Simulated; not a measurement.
CaV$_{4}$Pd$_{3}$O$_{12}$: field-gradient calculation (part 1 of 3)

CaV$_{4}$Pd$_{3}$O$_{12}$ (Im-3, 20 atoms in the cell), computed with DFT, PBE, plane waves, PAW, spin-polarised.

The structure derives from an entry of the Crystallography Open Database. Figures and captions count atoms from 1; the log counts them from 0 in places.

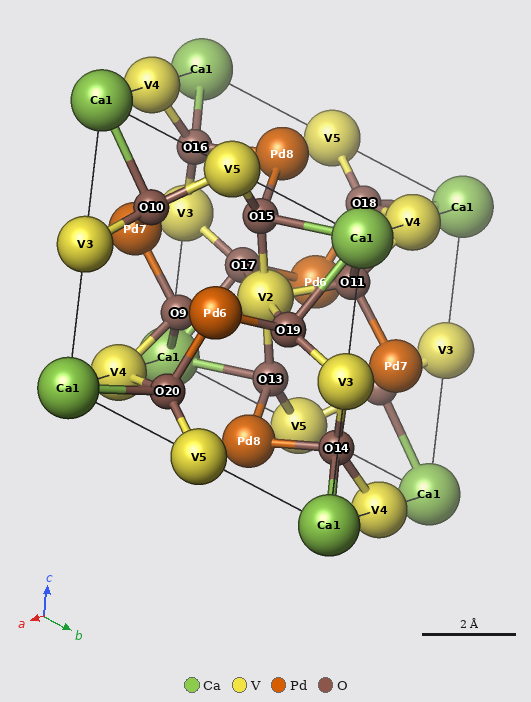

**Figure 1.** The input geometry (ball-and-stick view of the cell of the calculation, seen slightly off an axis; atoms are numbered from 1 in the order of the input). An atom can appear more than once, as a periodic image.

The input:
```yaml
crystal:
  lattice:
    - [-3.701585, 3.701585, 3.701585]
    - [3.701585, -3.701585, 3.701585]
    - [3.701585, 3.701585, -3.701585]
  atoms:
    - { symbol: Ca, position: [0.0, 0.0, 0.0] }
    - { symbol: V, position: [0.5, 0.5, 0.5], spin: 1.0 }
    - { symbol: V, position: [0.0, 0.0, 0.5], spin: 1.0 }
    - { symbol: V, position: [0.5, 0.0, 0.0], spin: 1.0 }
    - { symbol: V, position: [0.0, 0.5, 0.0], spin: 1.0 }
    - { symbol: Pd, position: [0.0, 0.5, 0.5] }
    - { symbol: Pd, position: [0.5, 0.0, 0.5] }
    - { symbol: Pd, position: [0.5, 0.5, 0.0] }
    - { symbol: O, position: [0.4803, 0.1856, 0.2947] }
    - { symbol: O, position: [0.8909, 0.1856, 0.7053] }
    - { symbol: O, position: [0.5197, 0.8144, 0.7053] }
    - { symbol: O, position: [0.1091, 0.8144, 0.2947] }
    - { symbol: O, position: [0.2947, 0.4803, 0.1856] }
    - { symbol: O, position: [0.7053, 0.8909, 0.1856] }
    - { symbol: O, position: [0.7053, 0.5197, 0.8144] }
    - { symbol: O, position: [0.2947, 0.1091, 0.8144] }
    - { symbol: O, position: [0.1856, 0.2947, 0.4803] }
    - { symbol: O, position: [0.1856, 0.7053, 0.8909] }
    - { symbol: O, position: [0.8144, 0.7053, 0.5197] }
    - { symbol: O, position: [0.8144, 0.2947, 0.1091] }
magnetization:
  spin_polarized: true
kpoints:
  mp_grid: { grid: [7, 7, 7] }
scf:
  occupations: { method: fermi_dirac, width: 0.05 }
  lower_state_search: "off"
hamiltonian:
  xc: pbe
  pseudopotentials: { kind: paw }
output:
  forces: true
  stress: true
  populations: true
  efg:
    quadrupole_moments_barn: { Ca: -0.0408, V: -0.052, Pd: 0.66, O: -0.02558 }
    contact_densities: true
  write_density: true
  write_potential: true
  elf: true
  volumetric_format: npy
```

Run as:
```bash
dft run input.yaml --threads 2 --pin off --max-ram 5120MiB --backend cpu --events-out ev --progress --plain --runs-dir out
```

Log:
```
Pd: output.efg is read without spin–orbit coupling, which moves field gradients at and beside such atoms by some per cent and up to a factor of two; PAW files take it under magnetization.noncollinear and magnetization.spin_orbit
Engine: dft, x86_64-unknown-linux-gnu
Pseudopotentials: kind: paw
Pseudopotential: Ca, paw, valence charge 10, recommended cutoff 420 eV (normal), Ca.paw
Pseudopotential: V, paw, valence charge 13, recommended cutoff 420 eV (normal), V.paw
Pseudopotential: Pd, paw, valence charge 18, recommended cutoff 420 eV (normal), Pd.paw
Pseudopotential: O, paw, valence charge 6, recommended cutoff 420 eV (normal), O.paw
Functional definition: PBE
  parameter kappa = 0.804
  parameter beta = 0.06672455060314922
  exchange = pbe_x(kappa = kappa, mu = beta*pi^2/3)
  correlation = pbe_c(beta = beta)
Crystal: 20 atoms, lattice volume = 202.872 Å³
Basis set: ecut = 420 eV, 3997 PW (Γ), exchange–correlation on 90×90×90 points (8 copies of the dense FFT grid, shifted against one another)
Bands: 116, of which v1, the nominal top of the filled ones, is band 94 counted from 1 (93 counted from 0)
Symmetry: 24 space group operations
Space group: Im-3 (ITA 204), of the structure as read, at distance tolerance 5.9e-5 Å
Magnetic group: BNS 204.30 (UNI 1532), of the structure as read, at distance tolerance 5.9e-5 Å
k-points: 24 of 343
Non-local potential: Ca, projectors of the file, l = 0: 3, l = 1: 2, l = 2: 2
Non-local potential: V, projectors of the file, l = 0: 3, l = 1: 2, l = 2: 3, l = 3: 1
Non-local potential: Pd, projectors of the file, l = 0: 2, l = 1: 2, l = 2: 2, l = 3: 1
Non-local potential: O, projectors of the file, l = 0: 2, l = 1: 2, l = 2: 1
PAW form: soft (Blöchl's): semilocal exchange-correlation on the pseudo side does not see the compensation charge
PAW one-centre angular grid: Ca, 110 points (default); XC on 64 Gauss nodes
PAW one-centre angular grid: V, 590 points (default); XC on 64 Gauss nodes
PAW one-centre angular grid: Pd, 590 points (default); XC on 64 Gauss nodes
PAW one-centre angular grid: O, 110 points (default); XC on 64 Gauss nodes
Initial density: superposition of atomic densities (chi_scale 0.1, normalization cell, long waves kept (reshape's long-wave potential 0.03 eV rms))
Starting moments: Σ|m| = 4 μB on 4 of 20 sites
Initial wavefunctions: pseudopotential atomic-orbital guess
Functional: x = pbe(κ = 0.804, μ = 0.2195149727645171), c = pbe(β = 0.06672455060314922)
SCF iter   1: F=—  HF=-41234.635587 eV  |F-HF|=—  |Δ(HF+E_count)|=         —  Δρ=2.99e-1 (↑2.55e-1 ↓2.99e-1)  dr2=1.19e3  dr2_m=1.27e0  M=2.491 μB ∫|m|=2.849 μB  β_m=0.30  ethr=3.10e-3  ⟨swp⟩=8.4  Hψ=21966  notcnv=0  defer=2
preconditioner: auto → Kerker (q_TF=auto, 2.694 Å⁻¹)  [metal: Δε(μ)=0.003 eV  Ē_g=9.562 eV  σ=0.050 eV  W_gap=0.02  n_scr=78 (ndim 8)  ℏωp=29.7 eV  f_vac=0.000  D(μ)=24.33/eV (n_scr^D=368)]
spin=Collinear: Kerker preconditioning applied to the charge; magnetization (m = ρ↑ − ρ↓) channel mixes plain (no charge-response kernel on spin).
SCF iter   2: F=—  HF=-41243.954059 eV  |F-HF|=—  |Δ(HF+E_count)|=    9.32e0  Δρ=1.79e-1 (↑1.79e-1 ↓1.30e-1)  dr2=2.14e2  dr2_m=2.12e0  M=0.395 μB ∫|m|=0.534 μB  β_m=0.30  ethr=3.10e-3  ⟨swp⟩=4.0  Hψ=15490  notcnv=0  defer=158
SCF iter   3: F=—  HF=-41214.602916 eV  |F-HF|=—  |Δ(HF+E_count)|=    2.94e1  Δρ=1.18e-1 (↑1.18e-1 ↓8.54e-2)  dr2=9.91e1  dr2_m=9.14e-1  M=0.548 μB ∫|m|=0.734 μB  β_m=0.30  ethr=3.10e-3  ⟨swp⟩=3.0  Hψ=11680  notcnv=0  defer=636
SCF iter   4: F=—  HF=-41205.536909 eV  |F-HF|=—  |Δ(HF+E_count)|=    9.07e0  Δρ=1.03e-1 (↑1.03e-1 ↓9.34e-2)  dr2=1.09e2  dr2_m=9.13e-2  M=2.259 μB ∫|m|=2.388 μB  β_m=1.00  ethr=3.10e-3  ⟨swp⟩=4.3  Hψ=14723  notcnv=0  defer=592
SCF iter   5: F=—  HF=-41203.512744 eV  |F-HF|=—  |Δ(HF+E_count)|=    2.02e0  Δρ=5.94e-2 (↑5.94e-2 ↓4.37e-2)  dr2=2.64e1  dr2_m=1.86e-1  M=1.304 μB ∫|m|=1.534 μB  β_m=0.30  ethr=3.10e-3  ⟨swp⟩=3.5  Hψ=12607  notcnv=0  defer=313
SCF iter   6: F=—  HF=-41201.336387 eV  |F-HF|=—  |Δ(HF+E_count)|=    2.18e0  Δρ=3.25e-2 (↑3.25e-2 ↓2.97e-2)  dr2=9.20e0  dr2_m=2.03e-2  M=1.733 μB ∫|m|=1.940 μB  β_m=1.00  ethr=3.10e-3  ⟨swp⟩=2.1  Hψ=7884  notcnv=0  defer=344
SCF iter   7: F=—  HF=-41200.661518 eV  |F-HF|=—  |Δ(HF+E_count)|=   6.75e-1  Δρ=1.96e-2 (↑1.74e-2 ↓1.96e-2)  dr2=3.64e0  dr2_m=4.42e-3  M=1.836 μB ∫|m|=2.116 μB  β_m=1.00  ethr=3.10e-3  ⟨swp⟩=2.0  Hψ=7152  notcnv=0  defer=344
SCF iter   8: F=—  HF=-41200.475644 eV  |F-HF|=—  |Δ(HF+E_count)|=   1.86e-1  Δρ=1.44e-2 (↑1.23e-2 ↓1.44e-2)  dr2=2.06e0  dr2_m=4.22e-3  M=1.948 μB ∫|m|=2.274 μB  β_m=1.00  ethr=1.94e-3  ⟨swp⟩=1.5  Hψ=6387  notcnv=0  defer=274
SCF iter   9: F=—  HF=-41200.260869 eV  |F-HF|=—  |Δ(HF+E_count)|=   2.15e-1  Δρ=3.71e-3 (↑3.71e-3 ↓3.24e-3)  dr2=1.40e-2  dr2_m=1.88e-2  M=2.176 μB ∫|m|=2.569 μB  β_m=1.00  ethr=1.10e-3  ⟨swp⟩=2.2  Hψ=6098  notcnv=0  defer=274
SCF iter  10: F=—  HF=-41200.266529 eV  |F-HF|=—  |Δ(HF+E_count)|=   5.66e-3  Δρ=3.41e-3 (↑2.77e-3 ↓3.41e-3)  dr2=8.88e-3  dr2_m=1.50e-2  M=2.445 μB ∫|m|=2.870 μB  β_m=1.00  ethr=7.45e-6  ⟨swp⟩=2.1  Hψ=8677  notcnv=0  defer=263
SCF iter  11: F=—  HF=-41200.278974 eV  |F-HF|=—  |Δ(HF+E_count)|=   1.24e-2  Δρ=3.16e-3 (↑2.76e-3 ↓3.16e-3)  dr2=1.03e-2  dr2_m=1.48e-2  M=2.711 μB ∫|m|=3.173 μB  β_m=1.00  ethr=4.72e-6  ⟨swp⟩=2.0  Hψ=9548  notcnv=0  defer=263
SCF iter  12: F=—  HF=-41200.292900 eV  |F-HF|=—  |Δ(HF+E_count)|=   1.39e-2  Δρ=3.66e-3 (↑3.66e-3 ↓3.24e-3)  dr2=2.83e-3  dr2_m=2.17e-2  M=3.033 μB ∫|m|=3.535 μB  β_m=1.00  ethr=4.72e-6  ⟨swp⟩=2.0  Hψ=7712  notcnv=0  defer=263
SCF iter  13: F=—  HF=-41200.310532 eV  |F-HF|=—  |Δ(HF+E_count)|=   1.76e-2  Δρ=3.28e-3 (↑3.27e-3 ↓3.28e-3)  dr2=4.09e-4  dr2_m=1.97e-2  M=3.343 μB ∫|m|=3.890 μB  β_m=1.00  ethr=1.51e-6  ⟨swp⟩=2.0  Hψ=9398  notcnv=0  defer=263
SCF iter  14: F=—  HF=-41200.330996 eV  |F-HF|=—  |Δ(HF+E_count)|=   2.05e-2  Δρ=3.00e-3 (↑3.00e-3 ↓2.80e-3)  dr2=2.94e-4  dr2_m=1.55e-2  M=3.608 μB ∫|m|=4.215 μB  β_m=1.00  ethr=2.18e-7  ⟨swp⟩=2.3  Hψ=9980  notcnv=0  defer=263
SCF iter  15: F=—  HF=-41200.351646 eV  |F-HF|=—  |Δ(HF+E_count)|=   2.07e-2  Δρ=2.40e-3 (↑2.40e-3 ↓2.19e-3)  dr2=4.91e-4  dr2_m=9.64e-3  M=3.797 μB ∫|m|=4.478 μB  β_m=0.30  ethr=1.56e-7  ⟨swp⟩=2.3  Hψ=9960  notcnv=0  defer=263
Mixer restart at iter 15: flushing history
spin-set hold released at iteration 15 (site moments' squared step at or under half its running peak, from the soft ceiling on): the magnetisation degrees of freedom join the quasi-Newton model from the next iteration; the mixer history was flushed
SCF iter  16: F=—  HF=-41200.376165 eV  |F-HF|=—  |Δ(HF+E_count)|=   2.45e-2  Δρ=2.80e-3 (↑2.80e-3 ↓2.48e-3)  dr2=8.83e-4  dr2_m=1.27e-2  M=3.870 μB ∫|m|=4.596 μB  β_m=0.42  ethr=1.56e-7  ⟨swp⟩=2.0  Hψ=9850  notcnv=0  defer=266
SCF iter  17: F=—  HF=-41200.412799 eV  |F-HF|=—  |Δ(HF+E_count)|=   3.66e-2  Δρ=1.56e-3 (↑7.97e-4 ↓1.56e-3)  dr2=2.27e-3  dr2_m=2.40e-3  M=3.978 μB ∫|m|=4.899 μB  β_m=0.59  ethr=1.56e-7  ⟨swp⟩=3.1  Hψ=12209  notcnv=0  defer=276
SCF iter  18: F=—  HF=-41200.415367 eV  |F-HF|=—  |Δ(HF+E_count)|=   2.57e-3  Δρ=1.44e-3 (↑1.44e-3 ↓2.40e-4)  dr2=5.57e-3  dr2_m=9.68e-4  M=3.991 μB ∫|m|=5.029 μB  β_m=0.53  ethr=1.56e-7  ⟨swp⟩=2.5  Hψ=10901  notcnv=0  defer=279
SCF iter  19: F=—  HF=-41200.414994 eV  |F-HF|=—  |Δ(HF+E_count)|=   3.73e-4  Δρ=3.69e-4 (↑2.93e-4 ↓3.69e-4)  dr2=3.49e-5  dr2_m=1.97e-4  M=3.989 μB ∫|m|=5.018 μB  β_m=0.73  ethr=1.56e-7  ⟨swp⟩=2.0  Hψ=9767  notcnv=0  defer=279
SCF iter  20: F=—  HF=-41200.415374 eV  |F-HF|=—  |Δ(HF+E_count)|=   3.80e-4  Δρ=1.59e-4 (↑1.59e-4 ↓8.63e-5)  dr2=7.80e-5  dr2_m=9.81e-6  M=3.990 μB ∫|m|=5.045 μB  β_m=0.66  ethr=1.86e-8  ⟨swp⟩=2.5  Hψ=10073  notcnv=0  defer=279
SCF iter  21: F=—  HF=-41200.416407 eV  |F-HF|=—  |Δ(HF+E_count)|=   1.03e-3  Δρ=4.55e-5 (↑4.55e-5 ↓3.75e-5)  dr2=7.56e-7  dr2_m=3.00e-6  M=3.990 μB ∫|m|=5.052 μB  β_m=0.83  ethr=1.86e-8  ⟨swp⟩=2.0  Hψ=9324  notcnv=0  defer=279
SCF iter  22: F=—  HF=-41200.416409 eV  |F-HF|=—  |Δ(HF+E_count)|=   1.44e-6  Δρ=7.08e-6 (↑7.08e-6 ↓5.25e-6)  dr2=1.33e-7  dr2_m=5.09e-8  M=3.990 μB ∫|m|=5.051 μB  β_m=0.91  ethr=4.02e-10  ⟨swp⟩=2.0  Hψ=9648  notcnv=0  defer=279
SCF iter  23: F=-41200.416409 eV  HF=-41200.416409 eV  |F-HF|=2.06e-8  |Δ(HF+E_count)|=   3.62e-8  Δρ=1.83e-6 (↑1.83e-6 ↓1.03e-6)  dr2=2.96e-8  dr2_m=1.81e-9  M=3.990 μB ∫|m|=5.051 μB  ethr=5.32e-11  ⟨swp⟩=14.0  Hψ=34302  notcnv=0
SCF 1 converged in 23 iterations: F = -41200.416409 eV  dr2 = 2.96e-8
  greatest PAW one-centre occupation: 1.000 electrons in one spin orbital (limit 2), on the V atom at site 4 (counted from 0), in its partial waves of l = 0
```

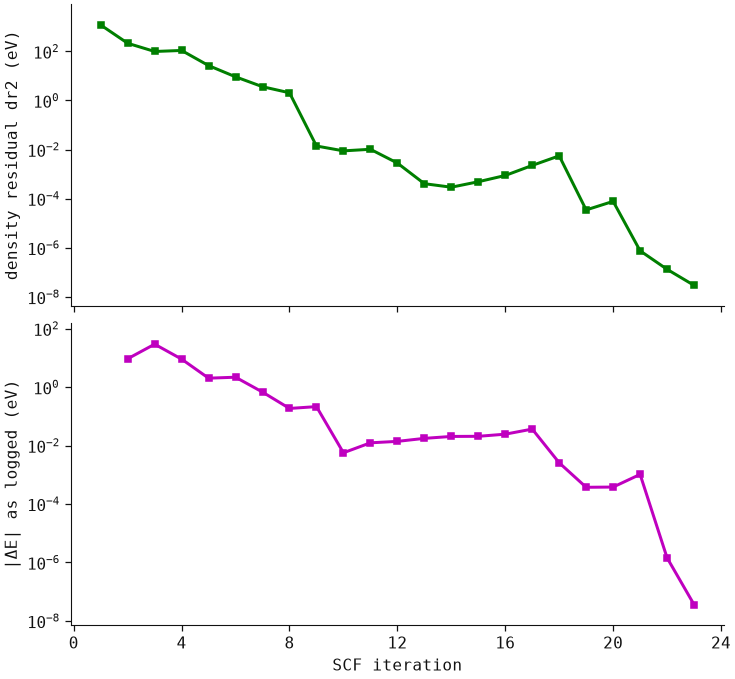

**Figure 2.** Convergence of the self-consistent field: density residual dr2 and size of the energy change against the SCF iteration. The residual falls unevenly and jumps up by a factor of two or more 3 times on the way down.

```
SCF converged after 23 iterations
Magnetization: 3.9901 μB (95.9950 up, 92.0050 down)
Absolute magnetization: 5.0599 μB (∫|ρ↑−ρ↓|, with the PAW one-centre terms)
Spin contamination: 0.1544 ħ² per cell (⟨S²⟩ above its minimum at these occupations)
Per-site moments (μB) at R_I (Å): [(-0.00025743867744351196, 1.0635647382519973), (0.7917300501980736, 0.8001060481272381), (0.7917300501980744, 0.8001060481272377), (0.7917300501980745, 0.8001060481272377), (0.7917300501980745, 0.8001060481272377), (0.08407701058205687, 0.8451682254340408), (0.08407701058205677, 0.8451682254340406), (0.08407701058205691, 0.8451682254340408), (-0.033226010223295986, 0.8001060481272381), (-0.033226010223296035, 0.8001060481272381), (-0.033226010223295986, 0.800106048127238), (-0.033226010223296014, 0.8001060481272377), (-0.03322601022329609, 0.8001060481272381), (-0.033226010223296104, 0.8001060481272381), (-0.033226010223296146, 0.800106048127238), (-0.033226010223296014, 0.8001060481272377), (-0.03322601022329603, 0.8001060481272381), (-0.03322601022329598, 0.8001060481272381), (-0.03322601022329603, 0.800106048127238), (-0.03322601022329613, 0.8001060481272377)]
Free energy (F): -41200.416409 eV
Harris-Foulkes:  -41200.416409 eV  (|F-HF|=2.06e-8)
Internal energy: -41200.352634 eV  (E = F + TS)
E sigma→0 (E₀):  -41200.384521 eV
Entropy (-TS):   -0.063774 eV (-3.189 meV/atom)
Fermi energy:    13.254505 eV
--- Per-component energies (eV) ---
  E_band       = -1424.208495
  E_kinetic    = 5258.645324
  E_local      = -14355.339087  (includes V_loc(G=0)·N_el)
  E_nonlocal   = 1097.587225
  E_hartree    = 5709.499407
  E_xc         = -2048.452532
  E_vxc        = -2595.176845  (∫ρ·V_xc dr)
  E_paw        = -18444.014622  (= ΣΔE_a)
  E_vpaw       = -2248.952355  (= ΣTr[D̂ρ^β])
  E_aug_tail   = 0.030881  (compensation charges beyond the density's cutoff)
  E_ewald      = -18418.309231
  E_smearing   = -0.063774  (= −TS)
  E_closure    = -0.000000  (closes the sum)
  Σ components = -41200.416409   (vs F -41200.416409, Δ=0.00e0)
--- Forces (eV/Å), atoms counted from 1 ---
  atom   1  Ca     0.00000000    -0.00000000     0.00000000
  atom   2  V      0.00000000    -0.00000000    -0.00000000
  atom   3  V      0.00000000    -0.00000000    -0.00000000
  atom   4  V      0.00000000    -0.00000000    -0.00000000
  atom   5  V      0.00000000    -0.00000000     0.00000000
  atom   6  Pd    -0.00000000    -0.00000000     0.00000000
  atom   7  Pd     0.00000000     0.00000000     0.00000000
  atom   8  Pd     0.00000000     0.00000000    -0.00000000
  atom   9  O     -0.00000000    -0.12780762    -0.10127518
  atom  10  O      0.00000000     0.12780762    -0.10127518
  atom  11  O      0.00000000     0.12780762     0.10127518
  atom  12  O     -0.00000000    -0.12780762     0.10127518
  atom  13  O     -0.10127518     0.00000000    -0.12780762
  atom  14  O     -0.10127518     0.00000000     0.12780762
  atom  15  O      0.10127518    -0.00000000     0.12780762
  atom  16  O      0.10127518     0.00000000    -0.12780762
  atom  17  O     -0.12780762    -0.10127518     0.00000000
  atom  18  O      0.12780762    -0.10127518     0.00000000
  atom  19  O      0.12780762     0.10127518    -0.00000000
  atom  20  O     -0.12780762     0.10127518     0.00000000
  max |Σ_I F_I| component: 9.43e-17 eV/Å
```

The run behind this (20 atoms in its input) needed 2.9 min (wall time) on 2 threads of Intel Xeon at 2.5 GHz (Skylake/Cascade Lake), with a peak memory of 1.3 GiB. The host was shared, and the program was a development build.
